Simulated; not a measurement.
C$_{3}$H$_{5}$ClS: molecular dynamics (part 1 of 2)

- system: C$_{3}$H$_{5}$ClS, SMILES C=C(Cl)SC
- method: RKS r2SCAN/def2-SVP

The geometry comes from this level: PBE0-D4/def2-TZVP. Figures and captions count atoms from 1; the log counts them from 0 in places.

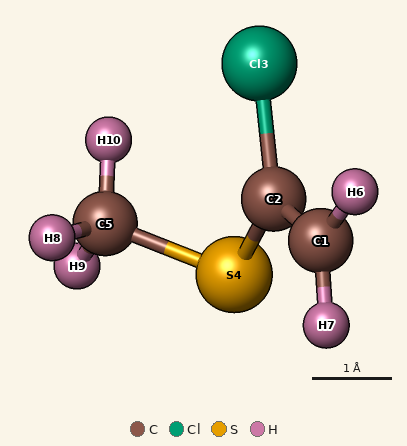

The starting structure (ball-and-stick view, seen at a tilt; atoms are numbered from 1 in the order of the input).

**Input**
```yaml
crystal:
  periodic: [false, false, false]
  atoms:
    - {symbol: C, position_ang: [1.127160, -0.634452, 1.638124]}
    - {symbol: C, position_ang: [0.563368, -0.627912, 0.436444]}
    - {symbol: Cl, position_ang: [1.495022, -1.061488, -0.965733]}
    - {symbol: S, position_ang: [-1.141569, -0.332464, 0.205993]}
    - {symbol: C, position_ang: [-1.144695, 0.803228, -1.188557]}
    - {symbol: H, position_ang: [2.148944, -0.961754, 1.778971]}
    - {symbol: H, position_ang: [0.553200, -0.322016, 2.500833]}
    - {symbol: H, position_ang: [-0.646928, 1.739001, -0.935686]}
    - {symbol: H, position_ang: [-2.194593, 0.999985, -1.407642]}
    - {symbol: H, position_ang: [-0.676708, 0.346872, -2.059749]}
basis:
  gaussian: {orbitals: def2-SVP}
hamiltonian: {xc: {name: r2SCAN}}
md: {timestep: 1 fs, n_steps: 30, ensemble: nvt_nose_hoover, temperature: 1000, initial_velocities: maxwell_boltzmann, seed: 542}
```

Run on 4 threads of AMD EPYC, 15 GiB of memory available, shared host.

Command:
```bash
dft run in.yaml --threads 4 --pin off --events-out ev --progress --plain --max-ram 10444MiB
```

**What the program printed**
```
Functional definition: r2SCAN
  name "r2SCAN"
  cite "Furness, Kaplan, Ning, Perdew & Sun, J. Phys. Chem. Lett. 11, 8208 (2020) doi:10.1021/acs.jpclett.0c02405"
  cite "Furness, Kaplan, Ning, Perdew & Sun, J. Phys. Chem. Lett. 11, 9248 (2020) doi:10.1021/acs.jpclett.0c03077"
  parent r2scan
  parameter k0 = 0.174
  parameter k1 = 0.065
  parameter a1 = 4.9479
  exchange = r2scan_x(k0 = k0, k1 = k1, a1 = a1)
  correlation = r2scan_c
1164 factors; their error is unknown
mean field evaluation 1: about -26527.1466 eV, gradient 6.1e1 eV
mean field evaluation 2: about -26515.2606 eV, gradient 8.5e1 eV
mean field evaluation 4: about -26536.4428 eV, gradient 1.0e1 eV
mean field evaluation 8: about -26536.7242 eV, gradient 2.0e-1 eV
mean field evaluation 16: about -26536.6627 eV, gradient 3.7e-4 eV
mean field -26536.66274601 eV, -975.2043687197 hartree, gradient 1.9e-5 eV, S^2 0.000000; 0 other end points of the search recorded, 0 dependent functions left out
the calculation of the forces begins
reference -26536.66275449 eV, -975.2043690316 hartree; 28, 28 occupied and 75, 75 virtual orbitals, 1164 factors
md step     0: t =     0.00 fs  T =  1000.0 K  F+E_penalty+E_count = -26536.66274601 eV  E_kin = 1.034080 eV  conserved = -26535.62866601 eV  (29 SCF iters)
these checks for a lower state are left out or cut short: starts, cluster_reference, orbital_swaps, neighbouring_geometries, increment
1164 factors; their error is unknown
mean field -26536.57928533 eV, -975.2013015963 hartree, gradient 2.6e-5 eV, S^2 0.000000; 0 other end points of the search recorded, 0 dependent functions left out
the calculation of the forces begins
reference -26536.57929380 eV, -975.2013019075 hartree; 28, 28 occupied and 75, 75 virtual orbitals, 1164 factors
md step     1: t =     1.00 fs  T =   924.9 K  F+E_penalty+E_count = -26536.57928533 eV  E_kin = 0.956436 eV  conserved = -26535.62285090 eV  (31 SCF iters)
[... from here on the SCF iterations and repeated set-up lines of each step are left out, up to the last step ...]
md step     2: t =     2.00 fs  T =   800.3 K  F+E_penalty+E_count = -26536.44260189 eV  E_kin = 0.827529 eV  conserved = -26535.61509020 eV  (31 SCF iters)
md step     3: t =     3.00 fs  T =   717.5 K  F+E_penalty+E_count = -26536.36026732 eV  E_kin = 0.741962 eV  conserved = -26535.61836719 eV  (31 SCF iters)
md step     4: t =     4.00 fs  T =   649.3 K  F+E_penalty+E_count = -26536.29433692 eV  E_kin = 0.671473 eV  conserved = -26535.62300558 eV  (31 SCF iters)
md step     5: t =     5.00 fs  T =   537.1 K  F+E_penalty+E_count = -26536.17632775 eV  E_kin = 0.555391 eV  conserved = -26535.62118949 eV  (31 SCF iters)
md step     6: t =     6.00 fs  T =   396.2 K  F+E_penalty+E_count = -26536.02586605 eV  E_kin = 0.409726 eV  conserved = -26535.61652516 eV  (31 SCF iters)
md step     7: t =     7.00 fs  T =   291.6 K  F+E_penalty+E_count = -26535.91338390 eV  E_kin = 0.301506 eV  conserved = -26535.61240300 eV  (33 SCF iters)
md step     8: t =     8.00 fs  T =   280.4 K  F+E_penalty+E_count = -26535.90167722 eV  E_kin = 0.289945 eV  conserved = -26535.61241661 eV  (33 SCF iters)
md step     9: t =     9.00 fs  T =   358.5 K  F+E_penalty+E_count = -26535.98812059 eV  E_kin = 0.370763 eV  conserved = -26535.61826744 eV  (32 SCF iters)
md step    10: t =    10.00 fs  T =   448.2 K  F+E_penalty+E_count = -26536.08627887 eV  E_kin = 0.463482 eV  conserved = -26535.62404501 eV  (32 SCF iters)
md step    11: t =    11.00 fs  T =   480.2 K  F+E_penalty+E_count = -26536.11627520 eV  E_kin = 0.496541 eV  conserved = -26535.62142502 eV  (32 SCF iters)
md step    12: t =    12.00 fs  T =   492.2 K  F+E_penalty+E_count = -26536.12040103 eV  E_kin = 0.508996 eV  conserved = -26535.61361274 eV  (32 SCF iters)
md step    13: t =    13.00 fs  T =   570.5 K  F+E_penalty+E_count = -26536.20327576 eV  E_kin = 0.589910 eV  conserved = -26535.61619366 eV  (32 SCF iters)
md step    14: t =    14.00 fs  T =   686.4 K  F+E_penalty+E_count = -26536.33053997 eV  E_kin = 0.709796 eV  conserved = -26535.62436270 eV  (32 SCF iters)
md step    15: t =    15.00 fs  T =   740.2 K  F+E_penalty+E_count = -26536.38600821 eV  E_kin = 0.765469 eV  conserved = -26535.62510213 eV  (32 SCF iters)
md step    16: t =    16.00 fs  T =   710.9 K  F+E_penalty+E_count = -26536.35003167 eV  E_kin = 0.735167 eV  conserved = -26535.62043010 eV  (32 SCF iters)
md step    17: t =    17.00 fs  T =   658.1 K  F+E_penalty+E_count = -26536.28964806 eV  E_kin = 0.680545 eV  conserved = -26535.61565692 eV  (32 SCF iters)
md step    18: t =    18.00 fs  T =   647.2 K  F+E_penalty+E_count = -26536.27656258 eV  E_kin = 0.669207 eV  conserved = -26535.61489863 eV  (31 SCF iters)
md step    19: t =    19.00 fs  T =   685.5 K  F+E_penalty+E_count = -26536.32004766 eV  E_kin = 0.708817 eV  conserved = -26535.61983394 eV  (33 SCF iters)
md step    20: t =    20.00 fs  T =   705.3 K  F+E_penalty+E_count = -26536.34578839 eV  E_kin = 0.729363 eV  conserved = -26535.62618304 eV  (32 SCF iters)
md step    21: t =    21.00 fs  T =   629.3 K  F+E_penalty+E_count = -26536.26518533 eV  E_kin = 0.650759 eV  conserved = -26535.62533514 eV  (32 SCF iters)
md step    22: t =    22.00 fs  T =   484.2 K  F+E_penalty+E_count = -26536.10324302 eV  E_kin = 0.500664 eV  conserved = -26535.61449255 eV  (32 SCF iters)
md step    23: t =    23.00 fs  T =   402.9 K  F+E_penalty+E_count = -26536.01517684 eV  E_kin = 0.416651 eV  conserved = -26535.61128833 eV  (32 SCF iters)
md step    24: t =    24.00 fs  T =   423.2 K  F+E_penalty+E_count = -26536.04502160 eV  E_kin = 0.437647 eV  conserved = -26535.62098104 eV  (33 SCF iters)
md step    25: t =    25.00 fs  T =   434.4 K  F+E_penalty+E_count = -26536.05937572 eV  E_kin = 0.449232 eV  conserved = -26535.62467961 eV  (32 SCF iters)
md step    26: t =    26.00 fs  T =   375.8 K  F+E_penalty+E_count = -26535.99298708 eV  E_kin = 0.388632 eV  conserved = -26535.61981746 eV  (32 SCF iters)
md step    27: t =    27.00 fs  T =   304.0 K  F+E_penalty+E_count = -26535.91145089 eV  E_kin = 0.314315 eV  conserved = -26535.61342129 eV  (33 SCF iters)
md step    28: t =    28.00 fs  T =   305.5 K  F+E_penalty+E_count = -26535.91049225 eV  E_kin = 0.315900 eV  conserved = -26535.61166217 eV  (32 SCF iters)
md step    29: t =    29.00 fs  T =   402.9 K  F+E_penalty+E_count = -26536.01560357 eV  E_kin = 0.416645 eV  conserved = -26535.61699378 eV  (32 SCF iters)
these checks for a lower state are left out or cut short: starts, cluster_reference, orbital_swaps, neighbouring_geometries, increment
1164 factors; their error is unknown
mean field -26536.14650131 eV, -975.1853970770 hartree, gradient 8.5e-6 eV, S^2 0.000000; 0 other end points of the search recorded, 0 dependent functions left out
the calculation of the forces begins
reference -26536.14650993 eV, -975.1853973939 hartree; 28, 28 occupied and 75, 75 virtual orbitals, 1164 factors
1164 factors; their error is unknown
mean field evaluation 256: about -26536.1863 eV, gradient 3.0e0 eV
mean field -26536.14650131 eV, -975.1853970770 hartree, gradient 9.6e-6 eV, S^2 0.000000; 1 other end points of the search recorded, 0 dependent functions left out
the calculation of the forces begins
reference -26536.14650993 eV, -975.1853973939 hartree; 28, 28 occupied and 75, 75 virtual orbitals, 1164 factors
md step    30: t =    30.00 fs  T =   523.3 K  F+E_penalty+E_count = -26536.14650131 eV  E_kin = 0.541099 eV  conserved = -26535.62476041 eV  (31 SCF iters)
```

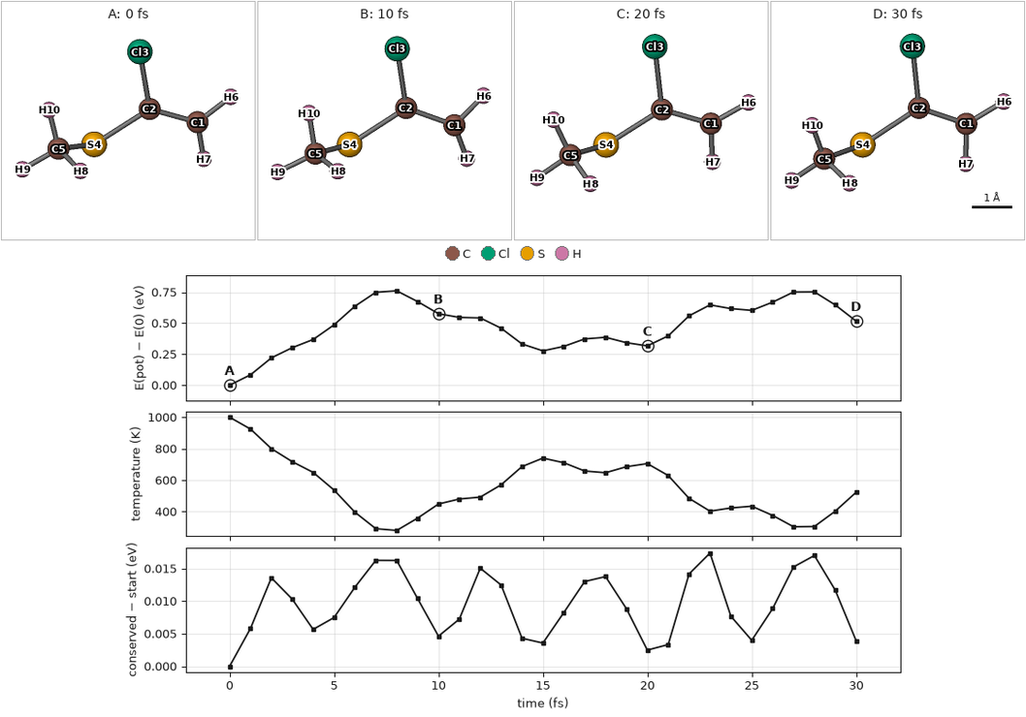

Frames of the molecular dynamics (ball-and-stick, seen at a tilt) above the curves, on which the letters mark them. The trajectory kept here has 31 frames over 30 fs. The temperature starts at 1000 K, ranges from 280 to 1000 K and averages 527 K over the second half. The potential energy ends 0.516 eV above its first value. The conserved quantity stays within 0.017 eV. After an unweighted best fit of the last frame on the first, the root-mean-square displacement is 0.21 Å, and Cl3 has moved furthest (0.35 Å).

```
Total energy: -26536.14650993 eV, -975.1853973939 hartree
Atom 0 at     1.105329    -0.563942     1.632688 Å, force     0.509319     0.161149     0.150858 eV/Å
Atom 1 at     0.585561    -0.620277     0.400548 Å, force    -0.206144    -0.405684    -0.589109 eV/Å
Atom 2 at     1.621472    -1.157712    -0.982937 Å, force    -0.956786     0.341700     0.670541 eV/Å
Atom 3 at    -1.195942    -0.372627     0.229890 Å, force     1.469854     1.110103    -2.076194 eV/Å
Atom 4 at    -1.314415     1.023729    -1.179673 Å, force     0.403923    -0.735657     1.124684 eV/Å
Atom 5 at     2.129276    -0.884184     1.933846 Å, force    -0.666290     0.223175    -0.371540 eV/Å
Atom 6 at     0.433581    -0.087181     2.342025 Å, force     0.101107    -0.138810     0.573301 eV/Å
Atom 7 at    -0.835021     1.940597    -0.787712 Å, force    -0.405252    -0.179647     0.224631 eV/Å
Atom 8 at    -2.414391     1.084041    -1.204737 Å, force     0.220573     0.356121    -0.400432 eV/Å
Atom 9 at    -0.829231     0.851708    -2.175066 Å, force    -0.470303    -0.732450     0.693260 eV/Å
Dipole moment:    -0.091438     0.320505     0.044570 e Å
```

**Trajectory as extended XYZ (Å, eV, eV/Å), 31 frames, from step=0 to step=30**
```
10
Properties=species:S:1:pos:R:3:forces:R:3 step=0 time_fs=0.0 energy=-26536.66275 temperature=1000.0
C     1.1272   -0.6345    1.6381    0.2315   0.0061   0.5298
C     0.5634   -0.6279    0.4364   -0.2450   0.0358  -0.3751
Cl    1.4950   -1.0615   -0.9657    0.2411  -0.0954  -0.4089
S    -1.1416   -0.3325    0.2060   -0.3605  -0.1456   0.2172
C    -1.1447    0.8032   -1.1886   -0.0426  -0.0143   0.0043
H     2.1489   -0.9618    1.7790    0.3494  -0.1293   0.0364
H     0.5532   -0.3220    2.5008   -0.1988   0.1120   0.2924
H    -0.6469    1.7390   -0.9357    0.1564   0.3067   0.0600
H    -2.1946    1.0000   -1.4076   -0.2881   0.0666  -0.0743
H    -0.6767    0.3469   -2.0597    0.1566  -0.1426  -0.2818
10
Properties=species:S:1:pos:R:3:forces:R:3 step=1 time_fs=1.0 energy=-26536.57928 temperature=924.9
C     1.1230   -0.6277    1.6426   -1.4603   0.5621   0.9257
C     0.5663   -0.6340    0.4381   -0.6201   0.2462  -0.4513
Cl    1.5010   -1.0655   -0.9687    0.2001  -0.0653  -0.2621
S    -1.1422   -0.3280    0.1996   -0.3699  -0.4561   0.6928
C    -1.1582    0.8028   -1.1719    0.0037   0.1687  -0.1579
H     2.1124   -0.9467    1.7372    1.8941  -0.6026   0.3690
H     0.5555   -0.3236    2.5456    0.2350  -0.1177  -0.5592
H    -0.6260    1.7219   -0.9487    0.0522   0.5569   0.2364
H    -2.2082    1.0005   -1.4074   -0.1042   0.0708  -0.0470
H    -0.6641    0.3473   -2.0149    0.1693  -0.3631  -0.7463
10
Properties=species:S:1:pos:R:3:forces:R:3 step=2 time_fs=2.0 energy=-26536.44260 temperature=800.3
C     1.1176   -0.6205    1.6478   -2.2614   0.7882   1.1966
C     0.5688   -0.6398    0.4393   -0.9467   0.4430  -0.4960
Cl    1.5070   -1.0695   -0.9717    0.1567  -0.0353  -0.1206
S    -1.1429   -0.3238    0.1934   -0.3940  -0.7890   1.1908
C    -1.1718    0.8025   -1.1554    0.2328   0.4506  -0.5326
H     2.0940   -0.9374    1.6989    2.6854  -0.8353   0.5540
H     0.5601   -0.3263    2.5851    0.5032  -0.2481  -1.1614
H    -0.6046    1.7101   -0.9594   -0.1496   0.6080   0.3468
H    -2.2229    1.0017   -1.4076    0.1138   0.0592  -0.0105
H    -0.6499    0.3443   -1.9773    0.0599  -0.4414  -0.9671
10
Properties=species:S:1:pos:R:3:forces:R:3 step=3 time_fs=3.0 energy=-26536.36027 temperature=717.5
C     1.1104   -0.6126    1.6539   -1.4983   0.4636   1.1872
C     0.5705   -0.6453    0.4402   -1.1881   0.6142  -0.5015
Cl    1.5130   -1.0736   -0.9747    0.1065  -0.0044   0.0145
S    -1.1437   -0.3197    0.1876   -0.4326  -1.1344   1.6917
C    -1.1851    0.8026   -1.1392    0.7181   0.7506  -1.1326
H     2.1013   -0.9361    1.6659    2.0702  -0.6167   0.6365
H     0.5694   -0.3313    2.6134    0.5567  -0.2609  -1.4092
H    -0.5846    1.7041   -0.9668   -0.4288   0.4869   0.3981
H    -2.2365    1.0034   -1.4079    0.2928   0.0424   0.0255
H    -0.6351    0.3370   -1.9489   -0.1964  -0.3414  -0.9100
10
Properties=species:S:1:pos:R:3:forces:R:3 step=4 time_fs=4.0 energy=-26536.29434 temperature=649.3
C     1.1020   -0.6044    1.6610    0.2223  -0.2129   0.7338
C     0.5712   -0.6503    0.4406   -1.3116   0.7533  -0.4384
Cl    1.5191   -1.0776   -0.9777    0.0468   0.0284   0.1429
S    -1.1446   -0.3160    0.1823   -0.4788  -1.4765   2.1709
C    -1.1979    0.8032   -1.1240    1.3655   1.0029  -1.8411
H     2.1284   -0.9407    1.6390    0.6153  -0.1305   0.7292
H     0.5842   -0.3389    2.6283    0.4037  -0.1673  -1.2811
H    -0.5687    1.7028   -0.9704   -0.7168   0.2885   0.4112
H    -2.2472    1.0056   -1.4080    0.3844   0.0296   0.0523
H    -0.6222    0.3265   -1.9292   -0.5307  -0.1156  -0.6797
10
Properties=species:S:1:pos:R:3:forces:R:3 step=5 time_fs=5.0 energy=-26536.17633 temperature=537.1
C     1.0938   -0.5963    1.6687    1.9160  -0.9154  -0.1780
C     0.5709   -0.6547    0.4407   -1.3137   0.8630  -0.2901
Cl    1.5252   -1.0817   -0.9807   -0.0228   0.0637   0.2659
S    -1.1457   -0.3128    0.1777   -0.5237  -1.7957   2.6013
C    -1.2095    0.8047   -1.1103    1.9995   1.1760  -2.4993
H     2.1614   -0.9466    1.6191   -0.7337   0.3140   0.8414
H     0.6027   -0.3481    2.6309    0.0753   0.0123  -0.7889
H    -0.5596    1.7042   -0.9700   -0.9369   0.1114   0.4047
H    -2.2543    1.0080   -1.4075    0.3722   0.0260   0.0653
H    -0.6144    0.3149   -1.9160   -0.8321   0.1447  -0.4223
10
Properties=species:S:1:pos:R:3:forces:R:3 step=6 time_fs=6.0 energy=-26536.02587 temperature=396.2
C     1.0871   -0.5890    1.6763    3.1358  -1.4804  -1.3807
C     0.5695   -0.6583    0.4406   -1.2235   0.9497  -0.0791
Cl    1.5313   -1.0857   -0.9836   -0.1001   0.1009   0.3843
S    -1.1470   -0.3101    0.1738   -0.5617  -2.0729   2.9584
C    -1.2196    0.8071   -1.0986    2.4687   1.2577  -2.9959
H     2.1874   -0.9494    1.6073   -1.5727   0.5850   0.9264
H     0.6220   -0.3571    2.6259   -0.3615   0.2402  -0.0300
H    -0.5596    1.7068   -0.9658   -1.0357   0.0208   0.3895
H    -2.2578    1.0107   -1.4065    0.2674   0.0322   0.0652
H    -0.6146    0.3046   -1.9068   -1.0167   0.3668  -0.2380
10
Properties=species:S:1:pos:R:3:forces:R:3 step=7 time_fs=7.0 energy=-26535.91338 temperature=291.6
C     1.0830   -0.5829    1.6827    3.7706  -1.8374  -2.5049
C     0.5672   -0.6613    0.4404   -1.0816   1.0170   0.1424
Cl    1.5373   -1.0897   -0.9864   -0.1819   0.1385   0.4973
S    -1.1484   -0.3080    0.1708   -0.5909  -2.2906   3.2203
C    -1.2277    0.8105   -1.0893    2.6784   1.2441  -3.2821
H     2.1983   -0.9467    1.6043   -1.8943   0.6824   0.9556
H     0.6379   -0.3639    2.6206   -0.7661   0.4440   0.7098
H    -0.5694    1.7095   -0.9578   -0.9902   0.0464   0.3706
H    -2.2588    1.0137   -1.4048    0.1035   0.0441   0.0603
H    -0.6244    0.2979   -1.8999   -1.0474   0.5114  -0.1695
10
Properties=species:S:1:pos:R:3:forces:R:3 step=8 time_fs=8.0 energy=-26535.90168 temperature=280.4
C     1.0818   -0.5782    1.6871    3.7082  -1.9100  -3.0589
C     0.5639   -0.6634    0.4403   -0.9183   1.0632   0.3205
Cl    1.5433   -1.0936   -0.9891   -0.2658   0.1750   0.6036
S    -1.1500   -0.3066    0.1688   -0.6114  -2.4347   3.3701
C    -1.2336    0.8150   -1.0826    2.5805   1.1436  -3.3480
H     2.1911   -0.9374    1.6104   -1.7452   0.6236   0.9193
H     0.6464   -0.3664    2.6222   -0.9520   0.5328   1.0050
H    -0.5887    1.7126   -0.9463   -0.8052   0.1895   0.3504
H    -2.2588    1.0171   -1.4025   -0.0717   0.0540   0.0646
H    -0.6443    0.2960   -1.8947   -0.9191   0.5629  -0.2265
10
Properties=species:S:1:pos:R:3:forces:R:3 step=9 time_fs=9.0 energy=-26535.98812 temperature=358.5
C     1.0837   -0.5751    1.6891    2.8360  -1.6469  -2.7998
C     0.5600   -0.6647    0.4405   -0.7411   1.0829   0.4270
Cl    1.5492   -1.0976   -0.9916   -0.3506   0.2095   0.7021
S    -1.1518   -0.3059    0.1678   -0.6227  -2.4955   3.3968
C    -1.2374    0.8203   -1.0786    2.1787   0.9909  -3.2023
H     2.1672   -0.9222    1.6254   -1.0938   0.4014   0.8175
H     0.6458   -0.3638    2.6333   -0.8320   0.4682   0.6409
H    -0.6158    1.7176   -0.9314   -0.5177   0.4154   0.3272
H    -2.2594    1.0210   -1.3996   -0.2093   0.0540   0.0928
H    -0.6731    0.2996   -1.8916   -0.6475   0.5200  -0.4023
```

Cost: the run behind this (10 atoms in its input) took 40 s of wall time on 4 threads of AMD EPYC 9R14. The machine was shared, and the program was a development build.
